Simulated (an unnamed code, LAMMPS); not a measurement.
**Amorphous polyacrylonitrile (as short chains C14N4H18) at 360 K (108 atoms): cost and accuracy of settings**

Aim: see how far forces, energy, pressure and gap of amorphous polyacrylonitrile (as short chains C14N4H18) at 360 K (108 atoms) move when the settings change, and what each change costs. A setting counts as converged where the r.m.s. difference of forces stays under 1 % of the r.m.s. force.

Method: Kohn-Sham DFT, PBE+D4, PAW (set soft_2), plane waves, in the unnamed code.

**1. The starting structure**

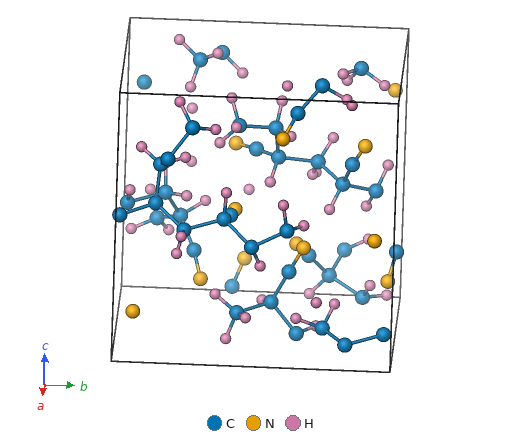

The cell as given, slightly off an axis (carbon blue, nitrogen orange, hydrogen pink). Bonds to atoms that aren't drawn are left out. Some periodic images of atoms are drawn too.

The cell holds 108 atoms: 42 C, 12 N and 54 H. Its edges and angles: a = 10.346 Å, b = 10.346 Å, c = 10.346 Å, α = 90.0°, β = 90.0°, γ = 90.0°. 3 polyacrylonitrile chains of 4 units with methyl end groups placed at random, at 1.09 g/cm³; overlaps pushed apart, then 20 ps at 800 K with MMFF94 bonds, angles, torsions, charges and radii (Halgren, J. Comput. Chem. 17, 490 (1996)) in harmonic and 12-6 forms. Snapshot after 30 ps at 360 K and fixed volume.

What the set-up can't give: The network of contacts between molecules at the start is that of the classical potential that made the cell, and needn't be the one that DFT or experiment would give. The density was typed from a rule of thumb and may lie off the real one at this temperature. Only the Γ point is sampled, in a cell whose shortest periodic width is 10 Å.

**2. Making the structure**

A classical potential makes the cell.

This step: classical MD, MMFF94 bonds, angles, torsions, charges and radii (Halgren, J. Comput. Chem. 17, 490 (1996)) in harmonic and 12-6 forms; charges of ions scaled by 0.8 (LAMMPS 22 Jul 2025 - Update 4).

Input file in.lmp:

```
# amorphous polyacrylonitrile
units real
atom_style full
boundary p p p
bond_style harmonic
angle_style harmonic
dihedral_style opls
improper_style harmonic
special_bonds lj 0 0 0.5 coul 0 0 0.75
read_data data.lmp
neigh_modify delay 0 every 1 check yes one 4000
comm_modify cutoff 12.0
timestep 0.5
thermo_style custom step time temp pe press density
thermo_modify norm yes
# push overlapping molecules apart
pair_style soft 2.6
pair_coeff * * 0.0
variable a equal ramp(1,60)
fix ad all adapt 1 pair soft a * * v_a
velocity all create 800 652225 mom yes dist gaussian
fix lim all nve/limit 0.03
fix lan all langevin 800 800 50 652226 zero yes
thermo 1000
run 3000 post no
unfix ad
pair_style lj/cut/coul/long 9.0
pair_modify mix arithmetic tail yes
pair_coeff 1 1 0.0678 3.3680   # C
pair_coeff 2 2 0.0678 3.5530   # C
pair_coeff 3 3 0.0721 3.3270   # N
pair_coeff 4 4 0.0216 2.5400   # H
kspace_style pppm 1.0e-4
thermo 100
# [... 16 lines left out ...]
compute msd all msd com yes
thermo 7500
fix md all nvt temp 360 360 100
run 30000 post no
print "== T360: mean square displacement over the hold $(c_msd[4]:%.2f) A^2"
unfix md
uncompute msd
write_dump all custom T360.dump id type xs ys zs modify sort id
```

On the command line:

```sh
$ lmp -in in.lmp -log none -nocite
```

Numbers of over 12 decimals in the logs are rounded to 6 here.

Output:

```text
LAMMPS (22 Jul 2025 - Update 4)
Reading data file ...
  orthogonal box = (0 0 0) to (10.34621 10.34621 10.34621)
  108 atoms
  orthogonal box = (0 0 0) to (10.34621 10.34621 10.34621)
  105 bonds
  192 angles
  243 dihedrals
   Step          Time           Temp          PotEng         Press         Density
         0   0              800            0.6328071     -10494.145      1.0899999
      1000   500            585.61407      2.4573994      20899.642      1.0899999
      2000   1000           587.37947      2.7454456      24845.769      1.0899999
      3000   1500           654.41484      2.6269611      50493.382      1.0899999
WARNING: Bond/angle/dihedral extent > half of periodic box length
PPPM initialization ...
  G vector (1/distance) = 0.27641437
  grid = 5 5 5
  estimated relative force accuracy = 3.2083384e-05
[... 28 lines left out ...]
WARNING: Bond/angle/dihedral extent > half of periodic box length
   Step          Time           Temp          PotEng         Press         Density
[... 4 lines left out ...]
WARNING: Bond/angle/dihedral extent > half of periodic box length
WARNING: Bond/angle/dihedral extent > half of periodic box length
   Step          Time           Temp          PotEng         Press         Density
[... 2 lines left out ...]
     52500   51500          356.80016     -0.022673292    3527.6586      1.0899999
     60000   59000          396.00357      0.14108232     27520.655      1.0899999
     67500   66500          341.34997      0.10904148     20338.077      1.0899999
     72000   71000          331.04009      0.065199611   -2345.8643      1.0899999
WARNING: Bond/angle/dihedral extent > half of periodic box length
== T360: mean square displacement over the hold 0.70 A^2
```

The input also reads data.lmp (atoms, bonds and types; not printed here).

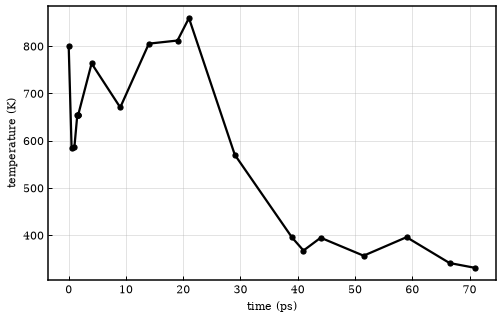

Temperature against time.

**3. Plane-wave single point**

The first run fixes the reference, at a cutoff of 420 eV.

Input file input.yaml:

```yaml
crystal:
  lattice:
    - [10.34621, 0.0, 0.0]
    - [0.0, 10.34621, 0.0]
    - [0.0, 0.0, 10.34621]
  atoms:
    - { symbol: C, position: [0.29437, 0.84302, 0.92806] }
    - { symbol: C, position: [0.23245, 0.87163, 0.05946] }
    - { symbol: C, position: [0.1596, 0.74777, 0.11587] }
    - { symbol: C, position: [0.24125, 0.67466, 0.20964] }
    - { symbol: "N", position: [0.31842, 0.63169, 0.2732] }
    - { symbol: C, position: [0.03895, 0.79598, 0.17901] }
    - { symbol: C, position: [0.9358, 0.83356, 0.07671] }
    - { symbol: C, position: [0.8923, 0.96998, 0.10923] }
    - { symbol: "N", position: [0.85146, 0.06772, 0.14753] }
    - { symbol: C, position: [0.81622, 0.74732, 0.10289] }
    - { symbol: C, position: [0.73874, 0.71776, 0.98262] }
    - { symbol: C, position: [0.81826, 0.63532, 0.89845] }
    - { symbol: "N", position: [0.89002, 0.58698, 0.82095] }
    - { symbol: C, position: [0.60989, 0.64896, 0.02102] }
    - { symbol: C, position: [0.59368, 0.55472, 0.1305] }
    - { symbol: C, position: [0.61832, 0.61596, 0.25177] }
    - { symbol: "N", position: [0.64305, 0.66631, 0.35] }
    - { symbol: C, position: [0.68158, 0.43535, 0.10987] }
    - { symbol: H, position: [0.32577, 0.92933, 0.87666] }
    - { symbol: H, position: [0.38184, 0.78058, 0.92939] }
    - { symbol: H, position: [0.22738, 0.79199, 0.86314] }
    - { symbol: H, position: [0.30686, 0.89932, 0.12581] }
    - { symbol: H, position: [0.16181, 0.95598, 0.05137] }
    - { symbol: H, position: [0.13358, 0.67766, 0.03792] }
    - { symbol: H, position: [0.98083, 0.72774, 0.24286] }
    - { symbol: H, position: [0.07633, 0.88172, 0.23304] }
    - { symbol: H, position: [0.97004, 0.83327, 0.97837] }
    - { symbol: H, position: [0.84864, 0.65263, 0.14437] }
    - { symbol: H, position: [0.74996, 0.78651, 0.17573] }
    - { symbol: H, position: [0.72055, 0.80698, 0.92934] }
    - { symbol: H, position: [0.59054, 0.58859, 0.93525] }
    - { symbol: H, position: [0.53407, 0.71597, 0.03129] }
    - { symbol: H, position: [0.49736, 0.51919, 0.10941] }
    - { symbol: H, position: [0.66771, 0.35528, 0.17252] }
    - { symbol: H, position: [0.78016, 0.46958, 0.12003] }
    - { symbol: H, position: [0.67757, 0.39854, 0.01062] }
    - { symbol: C, position: [0.94406, 0.6132, 0.49456] }
    - { symbol: C, position: [0.92878, 0.48768, 0.42478] }
    - { symbol: C, position: [0.85513, 0.38373, 0.50445] }
    - { symbol: C, position: [0.71585, 0.40352, 0.48108] }
    - { symbol: "N", position: [0.60366, 0.41601, 0.47244] }
    - { symbol: C, position: [0.88545, 0.24226, 0.46736] }
    - { symbol: C, position: [0.81408, 0.1362, 0.54307] }
    - { symbol: C, position: [0.87073, 0.01039, 0.5095] }
    - { symbol: "N", position: [0.93597, 0.92808, 0.46794] }
    - { symbol: C, position: [0.81327, 0.14941, 0.68797] }
    - { symbol: C, position: [0.94854, 0.17879, 0.74561] }
    - { symbol: C, position: [0.01257, 0.05861, 0.76554] }
    - { symbol: "N", position: [0.06047, 0.96072, 0.78594] }
    - { symbol: C, position: [0.9324, 0.26331, 0.86145] }
    - { symbol: C, position: [0.05653, 0.33682, 0.9] }
    - { symbol: C, position: [0.04098, 0.39764, 0.02732] }
    - { symbol: "N", position: [0.03233, 0.43874, 0.13128] }
    - { symbol: C, position: [0.18544, 0.26202, 0.90557] }
    - { symbol: H, position: [0.96332, 0.5983, 0.59518] }
    - { symbol: H, position: [0.84823, 0.67029, 0.48996] }
    - { symbol: H, position: [0.01565, 0.68477, 0.45749] }
    - { symbol: H, position: [0.01638, 0.44661, 0.38353] }
    - { symbol: H, position: [0.87748, 0.51942, 0.34172] }
    - { symbol: H, position: [0.87731, 0.39022, 0.60919] }
    - { symbol: H, position: [0.99737, 0.23639, 0.47385] }
    - { symbol: H, position: [0.85615, 0.21795, 0.3698] }
    - { symbol: H, position: [0.71359, 0.13218, 0.51225] }
    - { symbol: H, position: [0.75688, 0.07757, 0.7342] }
    - { symbol: H, position: [0.75601, 0.2362, 0.70101] }
    - { symbol: H, position: [0.00931, 0.23349, 0.67517] }
    - { symbol: H, position: [0.8806, 0.21323, 0.94166] }
    - { symbol: H, position: [0.86106, 0.34376, 0.83822] }
    - { symbol: H, position: [0.08161, 0.41187, 0.8338] }
    - { symbol: H, position: [0.17423, 0.18443, 0.97457] }
    - { symbol: H, position: [0.22901, 0.2313, 0.81613] }
    - { symbol: H, position: [0.2584, 0.32646, 0.95322] }
    - { symbol: C, position: [0.48716, 0.41807, 0.75134] }
    - { symbol: C, position: [0.42897, 0.54756, 0.73191] }
    - { symbol: C, position: [0.35719, 0.55835, 0.6036] }
    - { symbol: C, position: [0.24696, 0.47472, 0.59978] }
    - { symbol: "N", position: [0.16146, 0.39872, 0.59453] }
    - { symbol: C, position: [0.30739, 0.69916, 0.57819] }
    [... 24 atom lines left out ...]
    - { symbol: H, position: [0.3006, 0.15215, 0.54941] }
    - { symbol: H, position: [0.43787, 0.23562, 0.46883] }
    - { symbol: H, position: [0.22782, 0.29765, 0.39504] }
    - { symbol: H, position: [0.1339, 0.09636, 0.40196] }
    - { symbol: H, position: [0.09216, 0.16544, 0.2428] }
    - { symbol: H, position: [0.19342, 0.03384, 0.27015] }
kpoints:
  mp_grid: { grid: [1, 1, 1] }
hamiltonian:
  xc: pbe
  dispersion: d4
scf:
  occupations: { method: fermi_dirac, width: 0.025 }
output:
  forces: true
  stress: true
  populations: intrinsic
  dos:
    method: { smearing: { sigma: 0.1 } }
    de: 0.1
    projected: { site_lists: { C: [C], H: [H], "N": ["N"] } }
  eigenvalues: true
  write_density: true
  write_potential: true
  volumetric_format: npy
  elf: true
```

On the command line:

```sh
$ dft run input.yaml --threads 4 --pin off --max-ram 8192MiB --backend cpu --events-out ev --progress --plain --runs-dir out
```

Output:

```text
Engine: dft, aarch64-unknown-linux-gnu
Pseudopotentials: kind: paw
Pseudopotential: C, paw, valence charge 4, recommended cutoff 420 eV (normal), C.paw
Pseudopotential: N, paw, valence charge 5, recommended cutoff 420 eV (normal), N.paw
Pseudopotential: H, paw, valence charge 1, recommended cutoff 420 eV (normal), H.paw
Functional definition: PBE
  parameter kappa = 0.804
  parameter beta = 0.066725
  exchange = pbe_x(kappa = kappa, mu = beta*pi^2/3)
  correlation = pbe_c(beta = beta)
Crystal: 108 atoms, lattice volume = 1107.500 Å³
Basis set: ecut = 420 eV, 21631 PW (Γ), exchange–correlation on 144×144×144 points (8 copies of the dense FFT grid, shifted against one another)
Bands: 249, of which v1, the nominal top of the filled ones, is band 141 counted from 1 (140 counted from 0)
Symmetry: 1 space group operations
Space group: P1 (ITA 1), of the structure as read, at distance tolerance 1.0e-4 Å
k-points: 1
Non-local potential: C, projectors of the file, l = 0: 2, l = 1: 2, l = 2: 1
Non-local potential: N, projectors of the file, l = 0: 2, l = 1: 2, l = 2: 1
Non-local potential: H, projectors of the file, l = 0: 2, l = 1: 1
PAW form: soft (Blöchl's): semilocal exchange-correlation on the pseudo side does not see the compensation charge
PAW one-centre angular grid: C, 110 points (default); XC on 64 Gauss nodes
PAW one-centre angular grid: N, 110 points (default); XC on 64 Gauss nodes
PAW one-centre angular grid: H, 110 points (default); XC on 64 Gauss nodes
Initial density: superposition of atomic densities (neutral atoms: chi_scale 0, normalization atom), corrected by the library's trained network
Initial wavefunctions: pseudopotential atomic-orbital guess
Functional: x = pbe(κ = 0.804, μ = 0.219515), c = pbe(β = 0.066725)
SCF iter   1: F=—  HF=-16005.924917 eV  |F-HF|=—  |Δ(HF+E_count)|=         —  Δρ=5.17e-3  dr2=4.47e-1  ethr=1.77e-3  ⟨swp⟩=6.0  Hψ=1151  notcnv=0  defer=32
preconditioner: auto → Resta (q_TF=auto, 2.172 Å⁻¹)  ε∞=2.6  [insulator: Δε(μ)=5.907 eV  Ē_g=15.036 eV  σ=0.025 eV  W_gap=1.00  n_scr=178 (ndim 8)  ℏωp=18.7 eV  f_vac=0.184  D(μ)=0.00/eV (n_scr^D=0)  ε∞_Penn≈2.6]
SCF iter   2: F=—  HF=-16005.888197 eV  |F-HF|=—  |Δ(HF+E_count)|=   3.67e-2  Δρ=2.86e-3  dr2=9.80e-2  ethr=1.58e-4  ⟨swp⟩=2.0  Hψ=430  notcnv=0  defer=103
SCF iter   3: F=—  HF=-16005.886926 eV  |F-HF|=—  |Δ(HF+E_count)|=   1.27e-3  Δρ=1.47e-3  dr2=3.14e-2  ethr=3.47e-5  ⟨swp⟩=3.0  Hψ=291  notcnv=0  defer=103
SCF iter   4: F=—  HF=-16005.888087 eV  |F-HF|=—  |Δ(HF+E_count)|=   1.16e-3  Δρ=4.68e-4  dr2=3.30e-3  ethr=1.11e-5  ⟨swp⟩=2.0  Hψ=289  notcnv=0  defer=103
SCF iter   5: F=—  HF=-16005.888604 eV  |F-HF|=—  |Δ(HF+E_count)|=   5.16e-4  Δρ=2.12e-4  dr2=6.06e-4  ethr=1.17e-6  ⟨swp⟩=2.0  Hψ=286  notcnv=0  defer=103
SCF iter   6: F=—  HF=-16005.888680 eV  |F-HF|=—  |Δ(HF+E_count)|=   7.64e-5  Δρ=1.41e-4  dr2=2.69e-4  ethr=2.15e-7  ⟨swp⟩=2.0  Hψ=287  notcnv=0  defer=103
SCF iter   7: F=—  HF=-16005.888642 eV  |F-HF|=—  |Δ(HF+E_count)|=   3.82e-5  Δρ=2.95e-5  dr2=1.12e-5  ethr=9.56e-8  ⟨swp⟩=2.0  Hψ=282  notcnv=0  defer=103
SCF iter   8: F=—  HF=-16005.889717 eV  |F-HF|=—  |Δ(HF+E_count)|=   1.08e-3  Δρ=2.26e-5  dr2=6.78e-6  ethr=3.97e-9  ⟨swp⟩=2.0  Hψ=386  notcnv=0  defer=103
SCF iter   9: F=—  HF=-16005.889716 eV  |F-HF|=—  |Δ(HF+E_count)|=   6.21e-7  Δρ=5.55e-6  dr2=3.22e-7  ethr=2.41e-9  ⟨swp⟩=2.0  Hψ=283  notcnv=0  defer=103
SCF iter  10: F=-16005.889716 eV  HF=-16005.889716 eV  |F-HF|=3.17e-9  |Δ(HF+E_count)|=   2.19e-7  Δρ=2.10e-6  dr2=5.64e-8  ethr=3.55e-11  ⟨swp⟩=20.0  Hψ=2064  notcnv=0
SCF 1 converged in 10 iterations: F = -16005.889716 eV  dr2 = 5.64e-8
  greatest PAW one-centre occupation: 0.846 electrons in one spin orbital (limit 2), on the N atom at site 4 (counted from 0), in its partial waves of l = 0
WARN: The input density's exchange-correlation potential varies sharply where the density is thin. Do not read a vacuum level from v_tot or v_xc, or from such a field of the output density. On a cell that repeats whose density bears no net charge and no dipole along the vacuum's axis use v_es (v_loc + v_h of the components); [...]
SCF converged after 10 iterations
Free energy (F): -16005.889716 eV
Harris-Foulkes:  -16005.889716 eV  (|F-HF|=3.17e-9)
Internal energy: -16005.889716 eV  (E = F + TS)
E sigma→0 (E₀):  -16005.889716 eV
Fermi energy:    1.240950 eV
--- Per-component energies (eV) ---
  E_band       = -2004.258878
  E_kinetic    = 6083.085516
  E_local      = -17374.769777  (includes V_loc(G=0)·N_el)
  E_nonlocal   = 1812.024811
  E_hartree    = 6017.524232
  E_xc         = -3201.016312
  E_vxc        = -4005.796013  (∫ρ·V_xc dr)
  E_paw        = -5730.532230  (= ΣΔE_a)
  E_vpaw       = -553.779908  (= ΣTr[D̂ρ^β])
  E_aug_tail   = -0.072571  (compensation charges beyond the density's cutoff)
  E_ewald      = -3605.878699
  E_disp       = -6.254686  (pairwise vdW)
  E_smearing   = -0.000000  (= −TS)
  E_closure    = 0.000000  (closes the sum)
  Σ components = -16005.889716   (vs F -16005.889716, Δ=0.00e0)
--- Forces (eV/Å), atoms counted from 1 ---
  atom   1  C      0.28137416    -0.61861362    -0.34781805
  atom   2  C     -0.72795355    -0.71265038    -1.02792145
  atom   3  C      0.70150581    -0.71767627    -0.32452726
  atom   4  C     -3.10814047     2.71164923    -3.69141355
  atom   5  N      2.95077479    -2.03830335     2.89477185
  atom   6  C     -0.90709843     0.33642069     1.04454427
  atom   7  C     -1.13828658     1.78939461     2.10848661
  atom   8  C      0.11502178    -0.88057648    -0.29978861
  atom   9  N      0.27743520    -0.07974829    -0.26448344
  atom  10  C      0.47922693    -0.61995690    -0.07758358
  atom  11  C     -0.11602124    -1.04072017     0.81630542
  atom  12  C      2.24597705    -0.83076993    -2.93084522
  atom  13  N     -2.42552315     1.25744146     2.73996966
  atom  14  C      0.78754201    -0.49998079    -2.30052398
[...]
atom 107  H     -0.17796132     0.28581937     0.19983455
  atom 108  H      0.93631693    -1.15232787    -1.04830771
  max |Σ_I F_I| component: 9.67e-5 eV/Å
--- Stress (GPa, compression-positive) ---
        0.363689      -1.157744       0.754615
       -1.157744       1.212276      -1.198042
        0.754615      -1.198042       2.104053
  P = ⅓ Tr σ = 1.2267 GPa (12.267 kbar)
--- Band table (eV) ---
  k-point 0: bands = ["-17.5625", "-17.5429", "-17.4413", "-17.3429", [... 233 levels ...], "10.6615", "10.6846", "10.7188", "10.8791", "10.8995", "10.9617", "10.9775", "11.0136", "11.1467", "11.1967", "11.2666", "11.3306"]
--- intrinsic populations: 108 sites ---
  site symbol       q [e]
     0      C      4.5021
     1      C      4.2959
     2      C      4.1719
[...]
107      H      0.8314
  spilling = 0.000000 (of n_electrons = 282.000000)
```

Elapsed: 11 s, on 4 threads of Arm Neoverse V2, shared host; peak memory 1.1 GiB.

The column dr2 measures how far the density is from self-consistency, as an energy; F and HF (Harris–Foulkes) agree once it is small.

The program notes that the exchange-correlation potential is rough where the density is thin.

The run gave:

- free energy: -16005.8897 eV
- free energy per atom: -148.2027 eV/atom
- SCF cycles: 10
- pressure: 1.227 GPa
- r.m.s. force component: 0.9715 eV/Å
- longest force: 5.535 eV/Å
- Fermi energy: 1.241 eV
- gap (highest filled to lowest empty level): 5.701 eV

The r.m.s. force component of 0.97 eV/Å and the pressure of 1.2 GPa set the scale for the differences below.

(Part 1 of 3 ends here.)

[Logs are printed without paths, hosts, clocks, repeated set-up lines and the standing remarks that a program may print on its own settings, such as how far it seeks lower states.]

[Hosts, paths, dates, database ids (printed as entryN), source tags and the programs' standing remarks are cut or masked in the printed files.]

[The MMFF94 radii named for the starting cell were scaled by 0.96; in molecules described by MMFF94, hydrogen bound to N, O or S took a small fixed 12-6 site in their place.]
